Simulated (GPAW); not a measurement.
# Bands by layer and vacuum level of bilayer T-SnO2

How far below the vacuum do the levels of bilayer T-SnO2 lie, and where along the normal do they sit? Spin–orbit coupling is left out of the bands unless a step names it.

Program: GPAW 26.7.0. Level of theory: DFT, LDA, PAW datasets of GPAW, plane waves, scalar-relativistic. Results are calculated unless marked as measured.

## 1. The structure

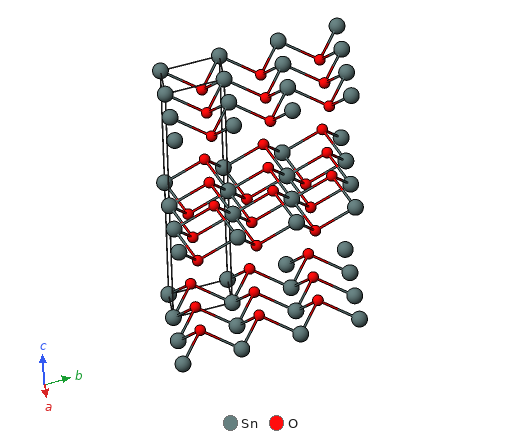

The starting structure, seen slightly off an axis (tin teal, oxygen red). 3×3×1 cells are drawn. Bonds to atoms that aren't drawn are left out. Some periodic images of atoms are drawn too.

Structure file:

```cif
data_structure
_symmetry_space_group_name_H-M 'P6_3/mmc'
_symmetry_Int_Tables_number 194
_cell_length_a 3.2306
_cell_length_b 3.2306
_cell_length_c 10.7906
_cell_angle_alpha 90.000
_cell_angle_beta 90.000
_cell_angle_gamma 120.000
_cell_volume 97.53
loop_
_atom_site_label
_atom_site_type_symbol
_atom_site_symmetry_multiplicity
_atom_site_Wyckoff_symbol
_atom_site_fract_x
_atom_site_fract_y
_atom_site_fract_z
_atom_site_occupancy
Sn1 Sn 2 a 0.00000 0.00000 0.00000 1
O1 O 4 f 0.33333 0.66667 0.90586 1
```

## 2. The crystal that the slab is cut from

The crystal itself, as given and without relaxation, is the reference for what the surface changes.

run.py

```python
import json
import numpy as np
from ase import Atoms
from ase.parallel import paropen
from gpaw import GPAW, PW, FermiDirac, Mixer, MixerDif, setup_paths

atoms = Atoms(['Sn', 'Sn', 'O', 'O', 'O', 'O'],
              cell=[[3.230576, 0.0, 0.0], [-1.615288, 2.797761, 0.0], [0.0, 0.0, 10.790562]],
              scaled_positions=[[0.0, 0.0, 0.0], [0.0, 0.0, 0.5], [0.333333, 0.666667, 0.905862], [0.333333, 0.666667, 0.594138], [0.666667, 0.333333, 0.094138], [0.666667, 0.333333, 0.405862]],
              pbc=(True, True, True))
params = dict(mode=PW(500),
              xc='LDA',
              kpts={'size': (12, 12, 4), 'gamma': True},
              occupations=FermiDirac(0.02),
              nbands=-12,
              maxiter=200,
              txt='gs.txt')
atoms.calc = calc = GPAW(**params)
atoms.get_potential_energy()
ef = calc.get_fermi_level()
nk, ns = len(calc.get_ibz_k_points()), calc.get_number_of_spins()
out = dict(free=atoms.get_potential_energy(force_consistent=True), ef=ef, nel=calc.get_number_of_electrons(), cell=atoms.cell[:], frac=atoms.get_scaled_positions(wrap=False),
           eig=[[calc.get_eigenvalues(k, s) for k in range(nk)] for s in range(ns)], forces=atoms.get_forces(apply_constraint=False))
out['site_potential'] = calc.get_atomic_electrostatic_potentials()
dense = calc.fixed_density(kpts={'size': (12, 12, 4), 'gamma': True}, txt='dos.txt')
out['eig_dense'] = [[dense.get_eigenvalues(k, s) for k in range(len(dense.get_ibz_k_points()))] for s in range(ns)]
dos = dense.dos(shift_fermi_level=False)
e = ef + np.arange(-30, 12, 0.05)
out['e'], out['dos'] = e - ef, dos.raw_dos(e, width=0.1)
with paropen('out.json', 'w') as f:
    json.dump(out, f, default=lambda a: a.tolist())
```

The run is started by

```
OMP_NUM_THREADS=1 mpirun -n 4 gpaw python run.py > run.log
```

Planned after this: relaxation; bands by layer. Settings of the main run: cutoff 500 eV, 12×12×1 k-mesh, Fermi-Dirac occupations, smearing width 0.02 eV, gpaw pw, DOS method Gaussian, spectral half width 0.08 eV, supercell matrix ([1, 0, 0], [0, 1, 0], [0, 0, 1]), weights of the smooth orbitals' Fourier coefficients, renormalised.

**Question.** What will these runs give for the ionisation potential and electron affinity (Kohn–Sham)?

The valence top of bilayer T-SnO2 lies 8.36 eV below the vacuum and the lowest empty level 6.08 eV. The gap on the path is indirect, from a point between K and Γ to Γ. The scalar-relativistic gap is 0.34 eV wider than in the crystal as given, the usual direction, since the bands that disperse along the stacking narrow in few sheets; relaxation of the sheet may add to it.

* ionisation potential: 8.36 eV
* electron affinity (Kohn–Sham): 6.08 eV

The structure comes from a computed Materials Project entry, not from a measurement. The in-plane lattice is the parent's, not this functional's own, and band edges are sensitive to such strain. Spin–orbit coupling is left out, which matters for the heavy atoms here. The affinity uses the Kohn–Sham gap, which is too small, so the true affinity is lower and the true ionisation potential usually higher.

Measured cost of the runs behind these results (GPAW, LDA, SnO2, 6 atoms, cutoff 500 eV), all on 4 MPI ranks of AMD EPYC 7R32 (Zen 2), shared host:

| run | k-mesh | dense mesh | wall time |
| --- | --- | --- | --- |
| SCF and bands | 12×12×4 | 12×12×4 | 2.7 min |
| relaxation | 6×6×1 | – | 66 s |
| SCF and bands | 12×12×1 | – | 2.4 min |

[Logs are printed without paths, hosts, clocks, repeated set-up lines and the standing remarks that a program may print on its own settings, such as how far it seeks lower states.]

[Hosts, paths, dates, database ids (printed as entryN), source tags and the programs' standing remarks are cut or masked in the printed files.]

[Maps of the electrostatic potential energy from the unnamed code leave out the sawtooth potential of an applied field or a dipole correction, so their vacuum need not be flat; work functions include it.]
